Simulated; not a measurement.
# Ca(100) (Im-3m bulk, slab 6 Å thick) with one adsorbed Mg per surface cell: simulated STM

Aim: relax Ca(100) (Im-3m bulk, slab 6 Å thick) with one adsorbed Mg per surface cell, then simulate its STM images at several biases, and see how charge moves on adsorption.

The COD cell was measured well above room temperature, so it is larger than a cold one.

Computed with an electronic-structure code (DFT PBEsol, scalar-relativistic, plane waves, PAW, unless a step's input says otherwise).

### Step 1. The structure to begin with

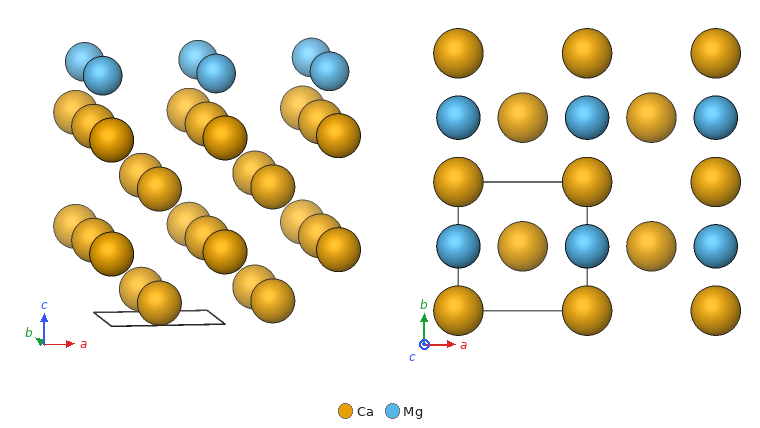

The starting structure, seen from the side (left, normal up) and from above (right) (calcium amber, magnesium blue; 2×2 surface cells, with atoms on the cell's edges repeated; the outline under the slab is one cell, and the vacuum is left out).

Coordinates:

```
Ca Mg
1.0
     4.48000    0.00000    0.00000
     0.00000    4.48000    0.00000
     0.00000    0.00000   28.98000
Ca Mg
4 1
Direct
  0.50000 0.50000 0.34507
  0.00000 0.00000 0.42236
  0.50000 0.50000 0.49965
  0.00000 0.00000 0.57695
  0.00000 0.50000 0.65493
```

Slab cut from the bulk at the bulk's listed lattice constants, lower half held.

### Step 2. Relaxing the atoms

Contents of input.yaml:

```yaml
crystal:
  lattice:
    - [4.48, 0.0, 0.0]
    - [0.0, 4.48, 0.0]
    - [0.0, 0.0, 28.9799999952]
  atoms:
    - { symbol: Ca, position: [0.5, 0.5, 0.3450655625] }
    - { symbol: Ca, position: [0.0, 0.0, 0.4223602513] }
    - { symbol: Ca, position: [0.5, 0.5, 0.4996549316] }
    - { symbol: Ca, position: [0.0, 0.0, 0.5769496204] }
    - { symbol: Mg, position: [0.0, 0.5, 0.6549344375] }
basis:
  ecutwfc: 420
  fft_grid_basis: typed
kpoints:
  mp_grid: { grid: [6, 6, 1] }
hamiltonian:
  xc: pbesol
scf:
  occupations: { method: gaussian, width: 0.1 }
output:
  forces: true
  eigenvalues: true
efield:
  axis: 3
  dipole_correction: true
  ramp_width: 0.04
relax:
  adjacent_minimum: "off"
  f_tol: 0.04
  max_steps: 40
  constraints: [{ sites: [0, 1] }]
```

Launch:

```console
> dft run input.yaml --threads 4 --pin off --max-ram 8192MiB --backend cpu --events-out ev --progress --plain --runs-dir out
```

What it wrote, shortened:

```text
Warning: RAYON_NUM_THREADS=4 ignored (pool sized by the plan → 4); use --threads N
[...]
Pseudopotentials: kind: paw
Pseudopotential: Ca, paw, valence charge 10, recommended cutoff 420 eV (normal), Ca.paw
Pseudopotential: Mg, paw, valence charge 10, recommended cutoff 420 eV (normal), Mg.paw
Functional definition: PBEsol
[...]
Crystal: 5 atoms, lattice volume = 581.640 Å³
Basis set: ecut = 420 eV, 11441 PW (Γ), exchange–correlation on 60×60×400 points (8 copies of the dense FFT grid, shifted against one another)
Bands: 30, of which v1, the nominal top of the filled ones, is band 25 counted from 1 (24 counted from 0)
Symmetry: 4 space group operations
Space group: Pmm2 (ITA 25), of the structure as read, at distance tolerance 8.3e-5 Å
k-points: 16 of 36
[...]
SCF iter   1: F=—  HF=-9084.712195 eV  |F-HF|=—  |Δ(HF+E_count)|=         —  Δρ=2.92e-3  dr2=1.54e0  ethr=1.77e-3  p=-0.036 e·Å  D=-1.12e-2 V/Å  ΔV_dip=0.32 eV  dr2_dipole=2.01e-1  V_vac-E_F(+/−)=2.90/2.58 eV  ⟨swp⟩=15.0  Hψ=3128  notcnv=0
[...]
relax step   1: F+E_penalty+E_count = -9084.63733300 eV  Δ(F+E_penalty+E_count) = +0.000e0 eV  max|allowed force component| = 5.133e-1 eV/Å  Δτ_max = 0.0000 Å  (6 SCF iters, dr2 threshold 4.00e-5 eV, accepted)
[...]
relax step   4: F+E_penalty+E_count = -9084.73998355 eV  Δ(F+E_penalty+E_count) = -2.170e-3 eV  max|allowed force component| = 7.627e-2 eV/Å  Δτ_max = 0.1198 Å  (8 SCF iters, accepted)
[...]
relax step   5: F+E_penalty+E_count = -9084.74166227 eV  Δ(F+E_penalty+E_count) = -1.679e-3 eV  max|allowed force component| = 6.545e-3 eV/Å  Δτ_max = 0.0242 Å  (7 SCF iters, accepted)
SCF converged after 7 iterations
Free energy (F): -9084.741662 eV
[...]
E sigma→0 (E₀):  -9084.721964 eV
Entropy (-TS):   -0.039396 eV (-7.879 meV/atom)
Fermi energy:    -0.295992 eV
Dipole field:    D = -0.016034 V/Å  (p = -0.051538 e·Å, saw-weighted, corrected)
Work function:   Φ+ = 3.2560 eV   Φ− = 2.7913 eV
Levels:          The Fermi level and band energies are counted from a zero that moves with the ramp; work functions are not
[...]
--- Forces (eV/Å), atoms counted from 1 ---
  atom   1  Ca     0.00000000     0.00000000     0.16659686
  atom   2  Ca     0.00000000     0.00000000    -0.16992566
  atom   3  Ca     0.00000000     0.00000000     0.00654480
  atom   4  Ca     0.00000000     0.00000000     0.00154269
  atom   5  Mg     0.00000000     0.00000000    -0.00473741
[...]
--- Band table (eV; the first three rows and the last of 16) ---
[...]
--- Relaxed structure (5 steps of the walk, 5 accepted, 0 SCFs on fresh bases) ---
  F+E_penalty+E_count = -9084.74166227 eV   max|allowed force component| = 6.545e-3 eV/Å
  atoms:
    - { symbol: Ca, position: [0.5, 0.5, 0.3450655625] }
    - { symbol: Ca, position: [0.0, 0.0, 0.4223602513] }
    - { symbol: Ca, position: [0.5, 0.5, 0.4887631218254039] }
    - { symbol: Ca, position: [0.0, 0.0, 0.5617844530531584] }
    - { symbol: Mg, position: [0.0, 0.5, 0.6507786295774228] }
```

Run time: 16 s. Hardware: 4 threads of Intel Xeon 6975P-C (Granite Rapids), shared host; peak memory 0.91 GiB.

Step by step:

```
step  energy from step 1 (eV/cell)  largest force component (eV/Å)
   1                        0.0000                          0.5133
   2                       -0.0558                          0.3251
   3                       -0.1005                          0.1087
   4                       -0.1027                          0.0763
   5                       -0.1043                          0.0065
```

Step 1 is the start.

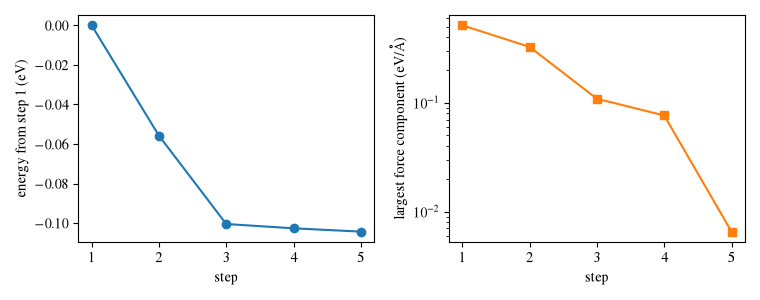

Energy and largest force along the relaxation.

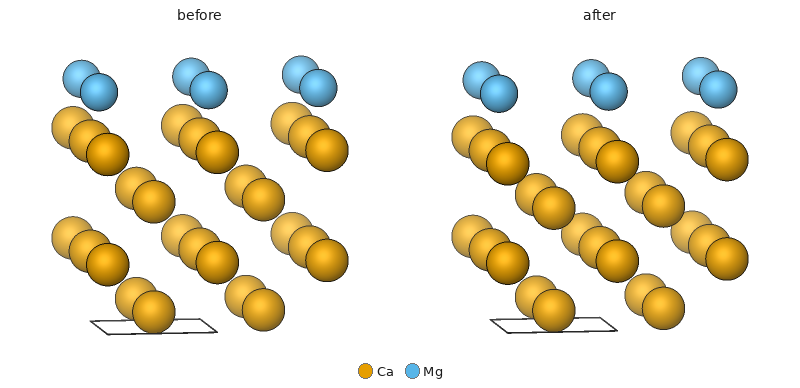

Before and after, at one scale.

A dipole layer in the vacuum cancels the field that periodic copies would set up if the slab's two faces differ.

Atoms 1, 2, counted from 1, stay fixed.

This gives work function 3.26 eV (top face), 2.79 eV (bottom face); dipole along +c -0.052 e·Å per cell.

### Step 3. Densities by energy window

The windows are in eV from the zero of bias; a denser mesh resolves them.

Contents of input.yaml:

```yaml
crystal:
  lattice:
    - [4.48, 0.0, 0.0]
    - [0.0, 4.48, 0.0]
    - [0.0, 0.0, 28.9799999952]
  atoms:
    - { symbol: Ca, position: [0.5, 0.5, 0.3450655625] }
    - { symbol: Ca, position: [0.0, 0.0, 0.4223602513] }
    - { symbol: Ca, position: [0.5, 0.5, 0.4887631218] }
    - { symbol: Ca, position: [0.0, 0.0, 0.5617844531] }
    - { symbol: Mg, position: [0.0, 0.5, 0.6507786296] }
basis:
  ecutwfc: 420
  fft_grid_basis: typed
kpoints:
  mp_grid: { grid: [13, 13, 1] }
hamiltonian:
  xc: pbesol
scf:
  occupations: { method: gaussian, width: 0.1 }
output:
  forces: true
  eigenvalues: true
  band_densities:
    - { e_range: [-2.0, -1.0] }
    - { e_range: [-1.0, -0.5] }
    - { e_range: [-0.5, -0.25] }
    - { e_range: [-0.25, 0.0] }
    - { e_range: [0.0, 0.25] }
    - { e_range: [0.25, 0.5] }
    - { e_range: [0.5, 1.0] }
    - { e_range: [1.0, 1.5] }
  band_residual_tolerance: 1.0e-05
  write_potential: true
  elf: true
  write_density: true
  volumetric_format: npy
efield:
  axis: 3
  dipole_correction: true
  ramp_width: 0.04
checkpoint:
  read: start.run
  write: ck
  compress: false
  write_wavefunctions: false
  write_every: 100000
```

Launch:

```console
> dft run input.yaml --threads 4 --pin off --max-ram 8192MiB --backend cpu --events-out ev --progress --plain --runs-dir out
```

What it wrote:

```text
Warning: RAYON_NUM_THREADS=4 ignored (pool sized by the plan → 4); use --threads N
Engine: dft, x86_64-unknown-linux-gnu
Pseudopotentials: kind: paw
Pseudopotential: Ca, paw, valence charge 10, recommended cutoff 420 eV (normal), Ca.paw
Pseudopotential: Mg, paw, valence charge 10, recommended cutoff 420 eV (normal), Mg.paw
Functional definition: PBEsol
  exchange = pbesol_x
  correlation = pbesol_c
Crystal: 5 atoms, lattice volume = 581.640 Å³
Basis set: ecut = 420 eV, 11441 PW (Γ), exchange–correlation on 60×60×400 points (8 copies of the dense FFT grid, shifted against one another)
Bands: 30, of which v1, the nominal top of the filled ones, is band 25 counted from 1 (24 counted from 0)
Symmetry: 4 space group operations
Space group: Pmm2 (ITA 25), of the structure as read, at distance tolerance 8.3e-5 Å
k-points: 49 of 169
Non-local potential: Ca, projectors of the file, l = 0: 3, l = 1: 2, l = 2: 2
Non-local potential: Mg, projectors of the file, l = 0: 3, l = 1: 2, l = 2: 1
PAW form: soft (Blöchl's): semilocal exchange-correlation on the pseudo side does not see the compensation charge
PAW frozen core: Ca, regenerated for the run's functional, and the local potential with it (the file was generated under x = pbe(κ = 0.804, μ = 0.2195149727645171), c = pbe(β = 0.06672455060314922))
PAW frozen core: Mg, regenerated for the run's functional, and the local potential with it (the file was generated under x = pbe(κ = 0.804, μ = 0.2195149727645171), c = pbe(β = 0.06672455060314922))
PAW one-centre angular grid: Ca, 110 points (default); XC on 64 Gauss nodes
PAW one-centre angular grid: Mg, 110 points (default); XC on 64 Gauss nodes
Initial density: read from a saved state, or passed on in memory by an earlier SCF of this step, an earlier step, the calling program or the single point that the run made first
Stability of the state it starts from, as read at its close in the unpolarized treatment: not read negative (Ritz values of 1 − χ₀K, real part plus size of imaginary part, from 1.2 to 1.8, by its mixing steps under the symmetry group of the SCF that read it)
Initial wavefunctions: pseudopotential atomic-orbital guess
Functional: x = pbesol(κ = 0.804, μ = 0.12345679012345678), c = pbesol(β = 0.046)
iter 1 solved again at ethr=9.99e-5 eV; its pass at ethr=3.10e-3 eV (dr2=5.00e-2 eV) is discarded
SCF iter   1: F=—  HF=-9084.743542 eV  |F-HF|=—  |Δ(HF+E_count)|=         —  Δρ=3.51e-4  dr2=1.68e-2  ethr=9.99e-5  p=-0.051 e·Å  D=-1.60e-2 V/Å  ΔV_dip=0.46 eV  dr2_dipole=6.97e-3  V_vac-E_F(+/−)=3.25/2.79 eV  ⟨swp⟩=3.0  Hψ=11848  notcnv=0
efield: sawtooth ramp at fractional position 0.9800 (handed on by an earlier solve), width 0.0400; the density the first Hamiltonian is built on has a dipole p = -0.051 e·Å; the dipole correction subtracts the counter field D = -1.60e-2 V/Å, which shifts the + side's vacuum level by +0.46 eV against the − side's; the planar-averaged density in the ramp window peaks in size at 2.1e-7 e/Å³
preconditioner: auto → LDOS  [metal: Δε(μ)=0.003 eV  Ē_g=2.062 eV  σ=0.100 eV  W_gap=0.02  n_scr=60 (ndim 8)  ℏωp=4.9 eV  f_vac=0.544  D(μ)=7.36/eV (n_scr^D=32)  β→1.0]
SCF iter   2: F=—  HF=-9084.742645 eV  |F-HF|=—  |Δ(HF+E_count)|=   8.96e-4  Δρ=1.15e-4  dr2=2.34e-4  ethr=3.36e-5  p=-0.054 e·Å  D=-1.68e-2 V/Å  ΔV_dip=0.49 eV  dr2_dipole=1.10e-5  V_vac-E_F(+/−)=3.25/2.77 eV  ⟨swp⟩=1.0  Hψ=1480  notcnv=0
SCF iter   3: F=—  HF=-9084.742651 eV  |F-HF|=—  |Δ(HF+E_count)|=   5.34e-6  Δρ=5.17e-5  dr2=4.38e-5  ethr=4.67e-7  p=-0.054 e·Å  D=-1.67e-2 V/Å  ΔV_dip=0.48 eV  dr2_dipole=9.52e-6  V_vac-E_F(+/−)=3.25/2.77 eV  ⟨swp⟩=2.2  Hψ=2339  notcnv=0
SCF iter   4: F=—  HF=-9084.742382 eV  |F-HF|=—  |Δ(HF+E_count)|=   2.69e-4  Δρ=3.70e-5  dr2=1.36e-5  ethr=8.75e-8  p=-0.054 e·Å  D=-1.67e-2 V/Å  ΔV_dip=0.48 eV  dr2_dipole=1.32e-6  V_vac-E_F(+/−)=3.25/2.77 eV  ⟨swp⟩=2.0  Hψ=2344  notcnv=0
SCF iter   5: F=—  HF=-9084.742379 eV  |F-HF|=—  |Δ(HF+E_count)|=   3.13e-6  Δρ=5.88e-6  dr2=9.87e-7  ethr=2.71e-8  p=-0.053 e·Å  D=-1.66e-2 V/Å  ΔV_dip=0.48 eV  dr2_dipole=9.32e-8  V_vac-E_F(+/−)=3.25/2.77 eV  ⟨swp⟩=2.0  Hψ=2245  notcnv=0
SCF iter   6: F=-9084.742379 eV  HF=-9084.742379 eV  |F-HF|=6.06e-9  |Δ(HF+E_count)|=   1.07e-7  Δρ=1.82e-6  dr2=5.34e-8  ethr=2.00e-10  p=-0.053 e·Å  D=-1.66e-2 V/Å  ΔV_dip=0.48 eV  dr2_dipole=6.66e-9  V_vac-E_F(+/−)=3.25/2.77 eV  ⟨swp⟩=27.4  Hψ=13892  notcnv=0
SCF 1 converged in 6 iterations: F = -9084.742379 eV  dr2 = 5.34e-8
NSCF: frozen V_eff on 49 k-points
efield: sawtooth ramp at fractional position 0.9800 (kept from the solve that this one continues, or follows in the run), width 0.0400; the density the first Hamiltonian is built on has a dipole p = -0.053 e·Å; the dipole correction subtracts the counter field D = -1.66e-2 V/Å, which shifts the + side's vacuum level by +0.48 eV against the − side's; the planar-averaged density in the ramp window peaks in size at 2.1e-7 e/Å³
WARN: The output density's exchange-correlation potential varies sharply where the density is thin. Do not read a vacuum level from v_tot or v_xc, or from such a field of the output density. On a cell that repeats whose density bears no net charge and no dipole along the vacuum's axis use v_es (v_loc + v_h of the components); under efield.dipole_correction with no amplitude use v_es + v_field, which holds any external_charges[].barrier, or the levels of the report's work_function block, which leave it out; under a non-zero efield.amplitude the vacuum is tilted and has no level; on a cell that repeats and bears such a dipole with no correction it is tilted too, and efield.dipole_correction with no amplitude gives each side of its ramp a level where efield: is served; in a cell that repeats whose density bears a net charge (total_charge, or a fill off its count) it is curved and has none; of a slab under crystal.periodic whose density bears no net charge use v_es, which has a level on each side, short of where the two are joined; of another it falls or rises all the way out and has none; of a slab beside external_charges read slab_vacuum_level instead, which it has where they leave it neutral. The grid or the basis barely resolves most such structure, and the values can differ between equally converged runs; as a rule a tighter scf.convergence.dr2_threshold does not remove it. Where the density itself ripples (under the LDA too) a higher basis.ecutwfc lessens it. The files hold the spikes' plane waves up to the density's cutoff. Files: v_tot_of_output_density and the like, and their columns of v_z.tsv (output.write_potential); v_xc_of_output_density and the like, and their columns of v_comp_z.tsv (output.write_potential_components). Measured: with its Gaussian average of σ = 0.25 Å subtracted twice, the exchange-correlation potential is over 0.1 eV at 1 of the grid points where the equally averaged density (valence and model cores) is under 1e-3 e/Å³, and 0.110 eV at the most among them, at an averaged density of 1.7e-9 e/Å³. The input density's (outcome.potential() and, of a run that writes arrays, v_tot and v_xc) is over 0.1 eV, so measured, at 30 points of its own thin density, 0.145 eV at the most. See output.write_potential in the manual, Limitations
SCF converged after 6 iterations
Free energy (F): -9084.742379 eV
Harris-Foulkes:  -9084.742379 eV  (|F-HF|=6.06e-9)
Internal energy: -9084.705656 eV  (E = F + TS)
E sigma→0 (E₀):  -9084.724017 eV
Entropy (-TS):   -0.036723 eV (-7.345 meV/atom)
Fermi energy:    -0.286937 eV
Dipole field:    D = -0.016565 V/Å  (p = -0.053246 e·Å, saw-weighted, corrected)
Work function:   Φ+ = 3.2511 eV   Φ− = 2.7710 eV
Levels:          The Fermi level and band energies are counted from a zero that moves with the ramp; work functions are not
--- Per-component energies (eV) ---
  E_band       = -1336.381769
  E_kinetic    = 1170.398822
  E_local      = -26965.974761  (includes V_loc(G=0)·N_el)
  E_nonlocal   = 356.195935
  E_hartree    = 12547.389213
  E_xc         = -560.593519
  E_vxc        = -703.294359  (∫ρ·V_xc dr)
  E_paw        = -3629.130992  (= ΣΔE_a)
  E_vpaw       = -288.332297  (= ΣTr[D̂ρ^β])
  E_aug_tail   = -0.000025  (compensation charges beyond the density's cutoff)
  E_efield     = 0.000441  (sawtooth field / dipole correction)
  E_vefield    = -0.149127  (∫n·V_field dr)
  E_ewald      = 7996.475191
  E_core_change = 0.534040  (= ΣΔE_core)
  E_smearing   = -0.036723  (= −TS)
  E_closure    = -0.000000  (closes the sum)
  Σ components = -9084.742379   (vs F -9084.742379, Δ=0.00e0)
--- Forces (eV/Å), atoms counted from 1 ---
  atom   1  Ca     0.00000000     0.00000000     0.17444770
  atom   2  Ca     0.00000000     0.00000000    -0.16597205
  atom   3  Ca     0.00000000     0.00000000     0.00027880
  atom   4  Ca     0.00000000     0.00000000     0.02095070
  atom   5  Mg     0.00000000     0.00000000    -0.02970025
  max |Σ_I F_I| component: 4.90e-6 eV/Å
--- Band table (eV; the first three rows and the last of 49) ---
  k-point 0: bands = ["-76.8365", "-43.7912", "-43.7808", "-43.7780", "-43.0258", "-42.4612", "-42.1213", "-42.0958", "-24.0930", "-24.0423", "-24.0423", "-23.5316", "-23.5154", "-23.5005", "-23.2237", "-23.1991", "-23.1940", "-23.1705", "-23.1232", "-23.1187", "-4.1187", "-3.5197", "-2.5202", "-1.2539", "-0.3548", "-0.1236", "0.5166", "0.5481", "1.0414", "1.4703"]
  k-point 1: bands = ["-76.8365", "-43.7912", "-43.7808", "-43.7780", "-43.0258", "-42.4611", "-42.1211", "-42.0959", "-24.0929", "-24.0432", "-24.0422", "-23.5314", "-23.5154", "-23.5016", "-23.2238", "-23.1980", "-23.1976", "-23.1672", "-23.1243", "-23.1198", "-4.0691", "-3.4757", "-2.4792", "-1.2145", "-0.3296", "-0.1329", "0.4880", "0.5618", "1.0203", "1.3747"]
  k-point 2: bands = ["-76.8365", "-43.7912", "-43.7808", "-43.7780", "-43.0257", "-42.4610", "-42.1204", "-42.0964", "-24.0928", "-24.0457", "-24.0419", "-23.5309", "-23.5155", "-23.5045", "-23.2243", "-23.2050", "-23.1950", "-23.1609", "-23.1272", "-23.1225", "-3.9216", "-3.3451", "-2.3586", "-1.1001", "-0.2867", "-0.1678", "0.3789", "0.6062", "0.9541", "1.1693"]
  k-point 48: bands = ["-76.8365", "-43.7911", "-43.7809", "-43.7781", "-43.0246", "-42.4598", "-42.1162", "-42.0984", "-24.0901", "-24.0563", "-24.0562", "-23.5473", "-23.5174", "-23.5110", "-23.2247", "-23.2227", "-23.2038", "-23.1848", "-23.1235", "-23.1230", "-1.4564", "-1.0824", "-0.9396", "-0.3611", "-0.3126", "-0.2389", "-0.1599", "-0.0014", "0.0696", "0.2909"]
--- Band densities, each state counted as filled ---
  window                                       electrons  max residual (eV)  cut levels
  e_range: [-2, -1]                             2.579882             3.3e-9           0
  e_range: [-1, -0.5]                           2.047337             3.5e-9           0
  e_range: [-0.5, -0.25]                        0.946746             3.4e-9           0
  e_range: [-0.25, 0]                           1.408284             6.4e-9           0
  e_range: [0, 0.25]                            2.213018             4.8e-6           0
  e_range: [0.25, 0.5]                          1.869822             8.6e-7           0
  e_range: [0.5, 1]                             4.165680             8.9e-7           0
  e_range: [1, 1.5]                             5.360947             2.0e-6           0
```

It took 24 s on 4 threads of Intel Xeon 6975P-C (Granite Rapids), shared host; peak memory 1.4 GiB.

This gives work function 3.25 eV (top face), 2.77 eV (bottom face); dipole along +c -0.053 e·Å per cell.

band_densities.tsv:

```
# window	n_electrons	max_residual_ev	n_cut_levels
# fermi_ev = -0.286937
# range_zeros_ev = -0.286937
# range_zeros_ev: from where a range's energies are measured, in spin up and in spin down where the run solves two channels
e_range_-2_-1	2.579882	3.340e-9	0
e_range_-1_-0.5	2.047337	3.493e-9	0
e_range_-0.5_-0.25	0.946746	3.408e-9	0
e_range_-0.25_0	1.408284	6.374e-9	0
e_range_0_0.25	2.213018	4.762e-6	0
e_range_0.25_0.5	1.869822	8.617e-7	0
e_range_0.5_1	4.165680	8.905e-7	0
e_range_1_1.5	5.360947	2.013e-6	0
```

[end of part 1 of 2]
